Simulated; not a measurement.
## From PBE to G0W0: MoS2 (2H monolayer)

Wanted: the gap of MoS2 (2H monolayer) with a many-body correction, and the time that it takes.

Main program and level: unnamed code; PBE, then G0W0 on it, plane waves, PAW.

**The experiments to reproduce.**

- Gap 2.7 ± 0.01 eV: quasiparticle gap at K, electron density 1.8e12 cm-2; photoluminescence excitation spectroscopy; 80 K; monolayer on SiO2/Si (“Optically discriminating carrier-induced quasiparticle band gap and exciton energy renormalization in monolayer MoS2”, 2017, arxiv:1712.00820).

- Gap 2.35 eV: quasiparticle gap from STS; scanning tunneling spectroscopy; monolayer (exfoliated monolayer on few-layer hBN, back gate 50 V) on hBN (“Impact of intrinsic and extrinsic imperfections on the electronic and optical properties of MoS2”, 2019, arxiv:1905.01242).

- Gap 1.933 eV: optical gap, bright neutral exciton X0 (1s) energy from PL; photoluminescence; monolayer (exfoliated monolayer encapsulated in hexagonal BN, cryogenic temperature) (“Filtering the photoluminescence spectra of atomically thin semiconductors with graphene”, 2019, arxiv:1908.10690).

- Gap 2.33 eV: quasiparticle gap onset from absorbance critical point analysis; optical absorbance, critical point analysis; 300 K; monolayer (exfoliated monolayer on hBN) on hBN (“Impact of intrinsic and extrinsic imperfections on the electronic and optical properties of MoS2”, 2019, arxiv:1905.01242).

- Gap 1.83 eV: direct optical gap at K from PL; micro-photoluminescence; 300 K; monolayer (CVD flake transferred onto epitaxial graphene on SiC) on epitaxial graphene/4H-SiC(0001) (“Large area molybdenum disulphide- epitaxial graphene vertical Van der Waals heterostructures”, 2016, pmc:4894673).

This is a selection; 32 further reports are not listed.

## Step 1: Set-up

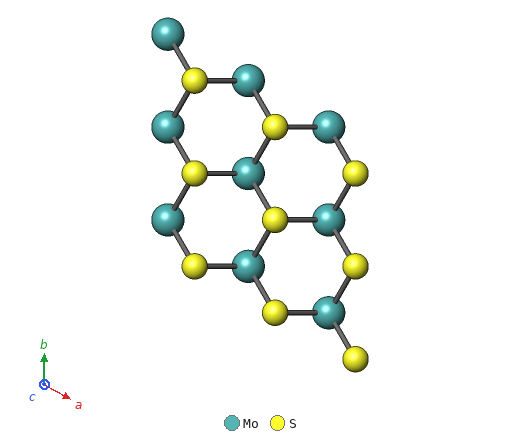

The starting structure, seen from above (molybdenum teal, sulfur yellow). 3×3×1 cells are drawn.

The cell holds 3 atoms: 1 Mo and 2 S. Its edges and angles: a = 3.468 Å, b = 3.468 Å, c = 34.000 Å, α = 90.0°, β = 90.0°, γ = 120.0°. Vacuum lies along c.

The start is a generated structure, not a measured one. The default PAW set here is soft_1. Its files were made with PBE. The Coulomb interaction is cut off across the vacuum.

## Step 2: Relaxing the structure

The structure is relaxed first.

This step: DFT, PBE, plane waves, PAW.

Contents of input.yaml:

```yaml
crystal:
  lattice:
    - [3.46818458, 0.0, 0.0]
    - [-1.73409229, 3.0035359513, 0.0]
    - [0.0, 0.0, 34.0]
  atoms:
    - { symbol: Mo, position: [0.3333333333, 0.6666666667, 0.5] }
    - { symbol: S, position: [0.6666666667, 0.3333333333, 0.5497979259] }
    - { symbol: S, position: [0.6666666667, 0.3333333333, 0.4502020741] }
  periodic: [true, true, false]
kpoints:
  mp_grid: { grid: [9, 9, 1] }
hamiltonian:
  xc: pbe
  pseudopotentials: { kind: paw, paw: { folder: "./paw" } }
scf:
  occupations: { method: fermi_dirac, width: 0.02 }
relax:
  f_tol: 0.01
  max_steps: 100
  cell: {}
```

Launch:

```bash
$ dft run input.yaml --threads 3 --pin off --max-ram 92160MiB --backend cuda --events-out ev --progress --plain --runs-dir out --devices 1 --max-vram 13GiB
```

Numbers of over 12 decimals in the logs are rounded to 6 here.

What it wrote:

```text
GPUs: using 1 of 1 available (devices: 1).
Engine: dft, x86_64-unknown-linux-gnu
Pseudopotentials: kind: paw
Pseudopotential: Mo, paw, valence charge 14, recommended cutoff 420 eV (normal), <dir>
Pseudopotential: S, paw, valence charge 6, recommended cutoff 420 eV (normal), <dir>
Functional definition: PBE
  parameter kappa = 0.804
  parameter beta = 0.066725
  exchange = pbe_x(kappa = kappa, mu = beta*pi^2/3)
  correlation = pbe_c(beta = beta)
device memory: the entry about to start is reckoned to put 1.4 GiB on a device that reports 71.2 GiB free (of which the cap on the GPU budget leaves the run 13.0 GiB)
GPU FFT provider: cuFFT
GPU libraries: cuBLAS 13.8.2, cuFFT 12.4.0, cuSOLVER 12.3.4
Crystal: 3 atoms, lattice volume = 354.172 Å³
Basis set: ecut = 420 eV, 6923 PW (Γ), exchange–correlation on 48×48×480 points (8 copies of the dense FFT grid, shifted against one another)
Bands: 17, of which v1, the nominal top of the filled ones, is band 13 counted from 1 (12 counted from 0)
Symmetry: 12 space group operations
Space group: P-6m2 (ITA 187), of the structure as read, at distance tolerance 7.1e-5 Å
k-points: 12 of 81 (time reversal used)
Non-local potential: Mo, projectors of the file, l = 0: 3, l = 1: 2, l = 2: 2, l = 3: 1
Non-local potential: S, projectors of the file, l = 0: 2, l = 1: 2, l = 2: 1
PAW form: soft (Blöchl's): semilocal exchange-correlation on the pseudo side does not see the compensation charge
PAW one-centre angular grid: Mo, 590 points (default); XC on 64 Gauss nodes
PAW one-centre angular grid: S, 110 points (default); XC on 64 Gauss nodes
Initial density: superposition of atomic densities (neutral atoms: chi_scale 0, normalization atom)
Initial wavefunctions: pseudopotential atomic-orbital guess
GPU buffer pool allocated for 138240 grid points (all kernels)
GPU transforms: local potential and band sums: pruned to the plane-wave sphere, on 24×24×225
Functional: x = pbe(κ = 0.804, μ = 0.219515), c = pbe(β = 0.066725)
SCF iter   1: F=—  HF=-6763.891777 eV  |F-HF|=—  |Δ(HF+E_count)|=         —  Δρ=4.19e-2  dr2=1.32e1  ethr=3.10e-3  ⟨swp⟩=15.9  Hψ=2033  notcnv=0
preconditioner: auto → Resta (q_TF=auto, 1.765 Å⁻¹)  ε∞=2.2  [insulator: Δε(μ)=1.258 eV  Ē_g=7.785 eV  σ=0.020 eV  W_gap=1.00  n_scr=18 (ndim 8)  ℏωp=8.4 eV  f_vac=0.779  D(μ)=0.00/eV (n_scr^D=0)  ε∞_Penn≈2.2  vacuum switching on, ρ_ref=4.4e-3 e/Å³]
SCF iter   2: F=—  HF=-6766.074425 eV  |F-HF|=—  |Δ(HF+E_count)|=    2.18e0  Δρ=7.25e-2  dr2=5.55e1  ethr=3.10e-3  ⟨swp⟩=5.1  Hψ=819  notcnv=0  recentre
preconditioner: auto → LDOS  [metal: Δε(μ)=0.007 eV  Ē_g=5.983 eV  σ=0.020 eV  W_gap=0.09  n_scr=18 (ndim 8)  ℏωp=8.4 eV  f_vac=0.783  D(μ)=5.34/eV (n_scr^D=16)  β→1.0]
SCF iter   3: F=—  HF=-6762.070082 eV  |F-HF|=—  |Δ(HF+E_count)|=    4.00e0  Δρ=2.05e-2  dr2=2.96e0  ethr=3.10e-3  ⟨swp⟩=5.1  Hψ=701  notcnv=0
SCF iter   4: F=—  HF=-6761.693723 eV  |F-HF|=—  |Δ(HF+E_count)|=   3.76e-1  Δρ=8.17e-3  dr2=6.41e-1  ethr=3.10e-3  ⟨swp⟩=4.0  Hψ=639  notcnv=0
SCF iter   5: F=—  HF=-6761.622500 eV  |F-HF|=—  |Δ(HF+E_count)|=   7.12e-2  Δρ=2.87e-3  dr2=6.12e-2  ethr=2.47e-3  ⟨swp⟩=2.0  Hψ=372  notcnv=0
SCF iter   6: F=—  HF=-6761.617818 eV  |F-HF|=—  |Δ(HF+E_count)|=   4.68e-3  Δρ=4.21e-4  dr2=9.06e-4  ethr=2.36e-4  ⟨swp⟩=3.4  Hψ=441  notcnv=0
SCF iter   7: F=—  HF=-6761.617605 eV  |F-HF|=—  |Δ(HF+E_count)|=   2.13e-4  Δρ=2.71e-4  dr2=6.79e-4  ethr=3.49e-6  ⟨swp⟩=3.6  Hψ=506  notcnv=0
SCF iter   8: F=—  HF=-6761.617525 eV  |F-HF|=—  |Δ(HF+E_count)|=   8.01e-5  Δρ=4.03e-5  dr2=1.43e-5  ethr=2.61e-6  ⟨swp⟩=1.8  Hψ=251  notcnv=0
SCF iter   9: F=—  HF=-6761.617575 eV  |F-HF|=—  |Δ(HF+E_count)|=   5.01e-5  Δρ=2.04e-5  dr2=1.68e-6  ethr=5.48e-8  ⟨swp⟩=3.2  Hψ=426  notcnv=0
SCF iter  10: F=—  HF=-6761.617574 eV  |F-HF|=—  |Δ(HF+E_count)|=   3.63e-7  Δρ=9.72e-6  dr2=6.86e-7  ethr=6.46e-9  ⟨swp⟩=3.3  Hψ=407  notcnv=0
SCF iter  11: F=-6761.617574 eV  HF=-6761.617574 eV  |F-HF|=1.44e-9  |Δ(HF+E_count)|=   8.71e-8  Δρ=1.16e-6  dr2=2.84e-9  ethr=3.85e-10  ⟨swp⟩=5.6  Hψ=1131  notcnv=0
SCF 1 converged in 11 iterations: F = -6761.617574 eV  dr2 = 2.84e-9
  greatest PAW one-centre occupation: 0.999 electrons in one spin orbital (limit 2), on the Mo atom at site 0 (counted from 0), in its partial waves of l = 0
relax step   1: F+E_penalty+E_count = -6761.61757417 eV  Δ(F+E_penalty+E_count) = +0.000e0 eV  max|allowed force component| = 2.728e0 eV/Å  Δτ_max = 0.0000 Å  P = -13.260 N/m  Ω = 354.172 Å³  fix = [c, alpha, beta]  reactions: c -0.000 N/m  (11 SCF iters, dr2 threshold 1.00e-7 eV, accepted)
[...]
relax step   2: F+E_penalty+E_count = -6762.41567098 eV  Δ(F+E_penalty+E_count) = -7.981e-1 eV  max|allowed force component| = 1.519e-1 eV/Å  Δτ_max = 0.1902 Å  P = -9.399 N/m  Ω = 344.812 Å³  energy of the carried Pulay correction = +1.471e-4 eV  fix = [c, alpha, beta]  reactions: c -0.000 N/m  (7 SCF iters, dr2 threshold 3.00e-7 eV, accepted)
[...]
relax step   3: F+E_penalty+E_count = -6762.79935194 eV  Δ(F+E_penalty+E_count) = -3.837e-1 eV  max|allowed force component| = 4.285e-1 eV/Å  Δτ_max = 0.0145 Å  P = -2.596 N/m  Ω = 312.059 Å³  energy of the carried Pulay correction = +6.945e-4 eV  fix = [c, alpha, beta]  reactions: c -0.000 N/m  (8 SCF iters, dr2 threshold 3.00e-7 eV, accepted)
[...]
relax step   4: F+E_penalty+E_count = -6762.84737640 eV  Δ(F+E_penalty+E_count) = -4.802e-2 eV  max|allowed force component| = 1.289e-1 eV/Å  Δτ_max = 0.0590 Å  P = +0.812 N/m  Ω = 294.869 Å³  energy of the carried Pulay correction = +1.004e-3 eV  fix = [c, alpha, beta]  reactions: c +0.000 N/m  (7 SCF iters, dr2 threshold 3.00e-7 eV, accepted)
[...]
relax step   5: F+E_penalty+E_count = -6762.85184673 eV  Δ(F+E_penalty+E_count) = -4.470e-3 eV  max|allowed force component| = 6.733e-3 eV/Å  Δτ_max = 0.0137 Å  P = -0.066 N/m  Ω = 298.827 Å³  energy of the carried Pulay correction = +9.313e-4 eV  fix = [c, alpha, beta]  reactions: c -0.000 N/m  (6 SCF iters, dr2 threshold 3.00e-7 eV, accepted)
[...]
relax step   6: F+E_penalty+E_count = -6762.85186142 eV  Δ(F+E_penalty+E_count) = -1.469e-5 eV  max|allowed force component| = 7.263e-4 eV/Å  Δτ_max = 0.0000 Å  P = -0.004 N/m  Ω = 298.647 Å³  energy of the carried Pulay correction = +9.346e-4 eV  fix = [c, alpha, beta]  reactions: c -0.000 N/m  (6 SCF iters, dr2 threshold 5.99e-9 eV, accepted)
[...]
relax step   7: F+E_penalty+E_count = -6762.85071412 eV  Δ(F+E_penalty+E_count) = +1.147e-3 eV  max|allowed force component| = 7.802e-5 eV/Å  Δτ_max = 0.0000 Å  P = -0.002 N/m  Ω = 298.647 Å³  fix = [c, alpha, beta]  reactions: c -0.000 N/m  stress off target by 1.90e-3 N/m on what of the cell is left free  SCF on the basis re-selected at this cell (its energy is not comparable with the rows above)  (8 SCF iters)
basis re-selected at this cell: Δ(F+E_penalty+E_count) = +1.147e-3 eV, ΔP = +0.002 N/m vs the last step (what re-selecting the basis moved, of the pressure what is left beyond the Pulay correction that the steps carried, after the strain that the cell walked since its last selection, with what the two solves' SCF thresholds leave and, on support functions, any second-order correction that the steps lacked; it is no m [...]
SCF converged after 8 iterations
Free energy (F): -6762.850714 eV
Harris-Foulkes:  -6762.850714 eV  (|F-HF|=1.82e-11)
Internal energy: -6762.850714 eV  (E = F + TS)
E sigma→0 (E₀):  -6762.850714 eV
Fermi energy:    -5.113841 eV
--- Per-component energies (eV) ---
  E_band       = -576.048086
  E_kinetic    = 633.036712
  E_local      = -51032.840773  (includes V_loc(G=0)·N_el)
  E_nonlocal   = 216.741460
  E_hartree    = 25085.224745
  E_xc         = -353.951880
  E_vxc        = -385.039773  (∫ρ·V_xc dr)
  E_paw        = -4428.515766  (= ΣΔE_a)
  E_vpaw       = -178.395197  (= ΣTr[D̂ρ^β])
  E_aug_tail   = 0.000045  (compensation charges beyond the density's cutoff)
  E_ewald      = 23117.454742
  E_smearing   = -0.000000  (= −TS)
  E_closure    = -0.000000  (closes the sum)
  Σ components = -6762.850714   (vs F -6762.850714, Δ=0.00e0)
--- Forces (eV/Å), atoms counted from 1 ---
  atom   1  Mo     0.00000000    -0.00000000     0.00000000
  atom   2  S      0.00000000    -0.00000000    -0.00007802
  atom   3  S     -0.00000000    -0.00000000     0.00007802
  max |Σ_I F_I| component: 1.85e-17 eV/Å
--- 2D stress c σ (N/m, compression-positive) ---
       -0.001900       0.000000       0.000000
       -0.000000      -0.001900       0.000000
        0.000000       0.000000       0.000000
  P = ½ c Tr σ = -0.0019 N/m
--- Band table (eV; the first three rows and the last of 12) ---
  k-point 0: bands = [... 9 lower, -7.7054, -7.4449, -7.4449, -5.9408, -3.1868, -3.1868, -2.9392, -2.9392]
  k-point 1: bands = [... 9 lower, -8.3617, -7.7195, -7.0317, -6.0440, -3.3734, -3.3718, -3.1341, -2.8860]
  k-point 2: bands = [... 9 lower, -8.2795, -7.8734, -7.1563, -6.5082, -3.7693, -3.5099, -3.1920, -2.3067]
  k-point 11: bands = [... 9 lower, -9.4825, -8.8021, -8.0816, -5.9599, -4.2848, -2.8796, -2.4132, -1.0973]
--- Relaxed structure (6 steps of the walk, 6 accepted, 1 SCFs on fresh bases) ---
  F+E_penalty+E_count = -6762.85071412 eV   max|allowed force component| = 7.802e-5 eV/Å   (the final SCF, on the basis selected at the relaxed cell)
  cell:  # Å, volume = 298.6472 Å³
    - [3.184744, 0, 0.0]
    - [-1.592372, 2.758069, 0.0]
    - [0.0, 0.0, 34.0]
  atoms:
    - { symbol: Mo, position: [0.333333, 0.666667, 0.500000] }
    - { symbol: S, position: [0.666667, 0.333333, 0.545962] }
    - { symbol: S, position: [0.666667, 0.333333, 0.454038] }
```

Wall time 23 s (1 × NVIDIA H100 80GB HBM3 (shared by 6 runs) with 3 threads of AMD EPYC 7R13 (Zen 3), shared host); peak memory 1 GiB; 7.5 s of CPU time.

Relaxation path:

```tsv
step	energy less that of the first step (eV)	largest force component (eV/Å)	volume (Å³)
1	0.0000	2.7279	354.17
2	-0.7981	0.1519	344.81
3	-1.1818	0.4285	312.06
4	-1.2298	0.1289	294.87
5	-1.2343	0.0067	298.83
6	-1.2343	0.0007	298.65
7*	-1.2331	0.0001	298.65
```

Relaxation steps marked * repeat the geometry before them on a plane-wave basis chosen anew for their cell, so energy and pressure can jump there.

Forces are held to the 12 operations that the run works with; a distortion that breaks them can't arise in this run.

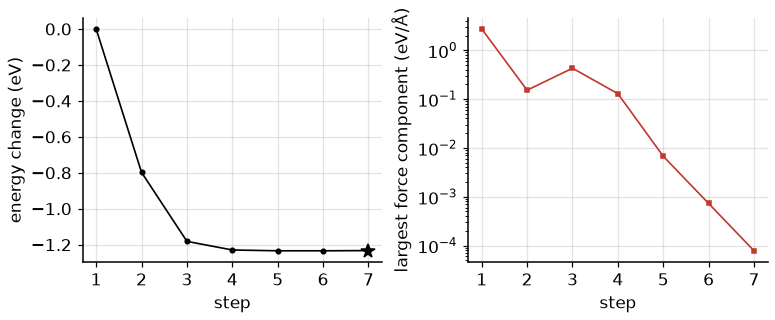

Energy and largest force along the relaxation. Stars mark steps on a basis chosen anew.

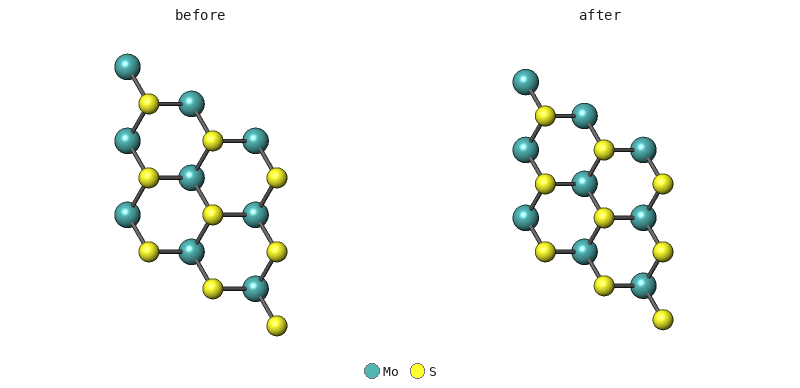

Before and after, at one scale.

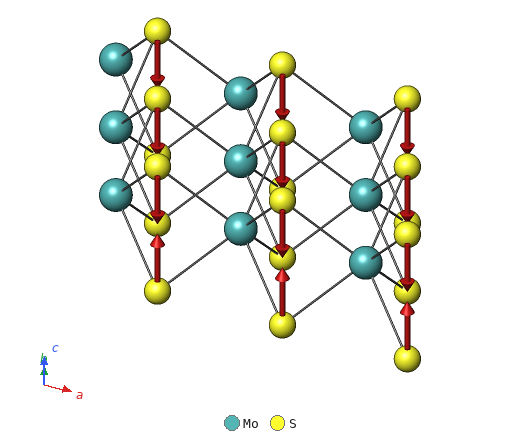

Displacements in the relaxation, exaggerated, measured against the changing cell; the longest in the cell stands for 0.13 Å. 3×3×1 cells are drawn.

```tsv
cell as run	before	after	change
a (Å)	3.468	3.185	-8.2 %
b (Å)	3.468	3.185	-8.2 %
```

The atoms that moved most (Å, along periodic axes as changes of fractional coordinates times the final cell, across vacuum about the mean position):

```tsv
atom	dx	dy	dz	length
S2	0.000	0.000	-0.130	0.130
S3	0.000	0.000	0.130	0.130
```

The relaxed structure:

```xyz
3
Lattice="3.1847 0.0000 0.0000 -1.5924 2.7581 0.0000 0.0000 0.0000 34.0000" Properties=species:S:1:pos:R:3
Mo    0.0000    1.8387   17.0000
S     1.5924    0.9194   18.5627
S     1.5924    0.9194   15.4373
```

The program's warnings for this run: band table not solved further.

## Step 3: Bands along the symmetry lines

Levels along a band path and on the mesh show where this functional puts the band edges.

The cell differs from the one that the last finished run ended in (c 34.000 → 29.500 Å).

Contents of input.yaml:

```yaml
crystal:
  lattice:
    - [3.184743661, 0.0, 0.0]
    - [-1.5923718305, 2.758068915, 0.0]
    - [0.0, 0.0, 29.5]
  atoms:
    - { symbol: Mo, position: [0.3333333333, 0.6666666667, 0.5] }
    - { symbol: S, position: [0.6666666667, 0.3333333333, 0.5529730916] }
    - { symbol: S, position: [0.6666666667, 0.3333333333, 0.4470269084] }
  periodic: [true, true, false]
kpoints:
  mp_grid: { grid: [9, 9, 1] }
  band_path:
    path:
      - [0, 0, 0]
      - [0.5, 0, 0]
      - [0.3333333333333, 0.3333333333333, 0]
      - [0, 0, 0]
    npoints: 10
hamiltonian:
  xc: pbe
  pseudopotentials: { kind: paw, paw: { folder: "./paw" } }
scf:
  occupations: { method: fermi_dirac, width: 0.02 }
  n_extra_bands: 5
output:
  eigenvalues: true
  forces: true
  stress: true
  write_density: true
  write_potential: true
  elf: true
  volumetric_format: npy
```

What it wrote:

```text
[...]
GPUs: using 1 of 1 available (devices: 1).
[...]
GPU FFT provider: cuFFT
GPU libraries: cuBLAS 13.8.2, cuFFT 12.4.0, cuSOLVER 12.3.4
Crystal: 3 atoms, lattice volume = 259.120 Å³
Basis set: ecut = 420 eV, 5127 PW (Γ), exchange–correlation on 48×48×400 points (8 copies of the dense FFT grid, shifted against one another)
Bands: 18, of which v1, the nominal top of the filled ones, is band 13 counted from 1 (12 counted from 0)
Symmetry: 12 space group operations
[...]
k-points: 12 of 81 (time reversal used)
[...]
GPU buffer pool allocated for 115200 grid points (all kernels)
[...]
SCF iter   1: F=—  HF=-6764.348542 eV  |F-HF|=—  |Δ(HF+E_count)|=         —  Δρ=4.07e-2  dr2=6.75e0  ethr=3.10e-3  ⟨swp⟩=19.6  Hψ=2620  notcnv=0
[...]
SCF iter   9: F=-6762.850713 eV  HF=-6762.850713 eV  |F-HF|=1.02e-8  |Δ(HF+E_count)|=   2.61e-7  Δρ=1.64e-6  dr2=1.22e-8  ethr=3.85e-10  ⟨swp⟩=27.3  Hψ=2895  notcnv=0
SCF 1 converged in 9 iterations: F = -6762.850713 eV  dr2 = 1.22e-8
[...]
NSCF: frozen V_eff on 31 k-points, pencils in batches of 32, up to order 80
SCF converged after 9 iterations
Free energy (F): -6762.850713 eV
[...]
Internal energy: -6762.850713 eV  (E = F + TS)
E sigma→0 (E₀):  -6762.850713 eV
Fermi energy:    -5.113962 eV
[...]
--- Forces (eV/Å), atoms counted from 1 ---
  atom   1  Mo    -0.00000000    -0.00000000    -0.00000000
  atom   2  S      0.00000000    -0.00000000    -0.00011594
  atom   3  S      0.00000000    -0.00000000     0.00011594
  max |Σ_I F_I| component: 1.53e-16 eV/Å
--- 2D stress c σ (N/m, compression-positive) ---
       -0.002191      -0.000000      -0.000000
        0.000000      -0.002191       0.000000
        0.000000       0.000000       0.000000
  P = ½ c Tr σ = -0.0022 N/m
--- Band table (eV; the first three rows and the last of 12) ---
  k-point 0: bands = [... 9 lower, -7.7055, -7.4450, -7.4450, -5.9409, -3.1869, -3.1869, -2.9393, -2.9393, ... 1 higher]
  k-point 1: bands = [... 9 lower, -8.3618, -7.7196, -7.0318, -6.0441, -3.3735, -3.3719, -3.1342, -2.8861, ... 1 higher]
  k-point 2: bands = [... 9 lower, -8.2796, -7.8735, -7.1564, -6.5083, -3.7694, -3.5100, -3.1921, -2.3068, ... 1 higher]
  k-point 11: bands = [... 9 lower, -9.4826, -8.8021, -8.0817, -5.9600, -4.2850, -2.8797, -2.4133, -1.0975, ... 1 higher]
```

The job ended after 17 s (1 × NVIDIA H100 80GB HBM3 (shared by 6 runs) with 3 threads; peak memory 0.99 GiB; 4.1 s of CPU time).

This step gave:

- filled bands: 13
- gap: 1.656 eV
- valence top at: Γ
- conduction bottom at: K
- least direct gap: 1.675 eV
- cell height: 29.5 Å
- thickness between outer atoms: 3.125 Å
- ionisation potential (top face): 5.941 eV
- electron affinity (top face): 4.285 eV

Over mesh and path the gap is 1.656 eV, from k = Γ to k = (0.333, 0.333, 0.000). The least direct gap found is 1.675 eV, at k = (0.333, 0.333, 0.000).

Electronic bands along the path, in eV, zero at the top of the highest nominally filled band:

```tsv
point	band 10	band 11	band 12	band 13	band 14	band 15	band 16	band 17
Γ	-1.76	-1.50	-1.50	0.00	2.75	2.75	3.00	3.00
M	-3.16	-1.86	-0.98	-0.63	2.23	2.74	3.86	4.30
K	-3.54	-2.86	-2.14	-0.02	1.66	3.06	3.53	4.84
Γ	-1.76	-1.50	-1.50	0.00	2.75	2.75	3.00	3.00
```

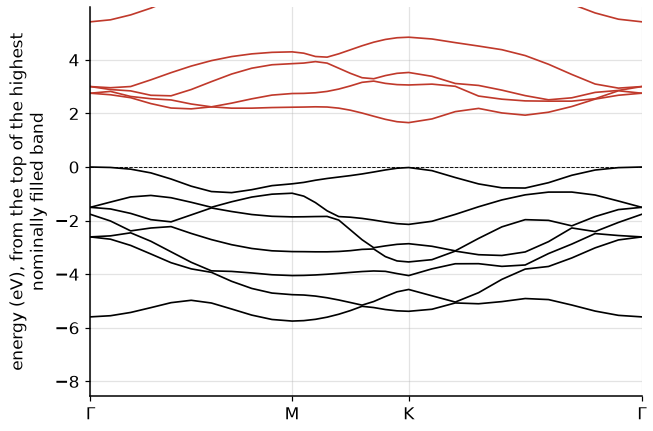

Electronic bands along the path; lines of filled and empty bands in two colours.

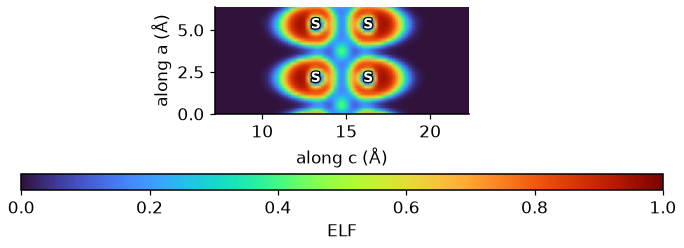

ELF in the ca plane at fractional y = 0.333, with atoms of S within 0.2 Å of it. It is the smooth field of the valence electrons, not physical close to the nuclei. The far vacuum is left out of the map.

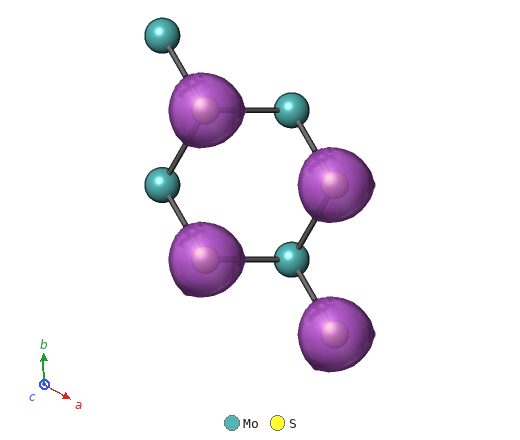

Surface of ELF = 0.85. 2×2×1 cells are drawn.

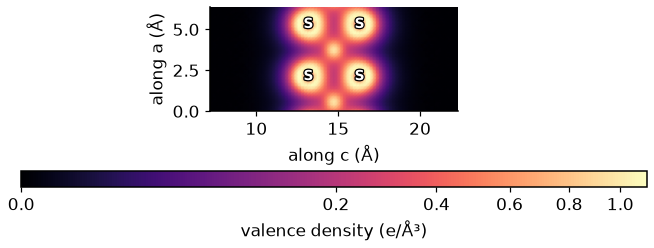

Valence density in the ca plane at fractional y = 0.333, with atoms of S within 0.2 Å of it. It is the smooth field of the valence electrons, not physical close to the nuclei. The colour scale is stretched toward low values. The far vacuum is left out of the map.

(Part 1 of 3 ends here.)

[Paths, hosts, dates, memory and timing lines, banners, echoed tables and standing remarks are left out of the program output.]

[Logs are printed without paths, hosts, clocks, repeated set-up lines and the standing remarks that a program may print on its own settings, such as how far it seeks lower states.]

[Runs of the session that timed out or met a known fault of the program may be left out.]

[Cells called generated may have been cut or substituted from an entry of the Crystallography Open Database or the Materials Project.]

[Hosts, paths, dates, database ids (printed as entryN), source tags and the programs' standing remarks are cut or masked in the printed files.]
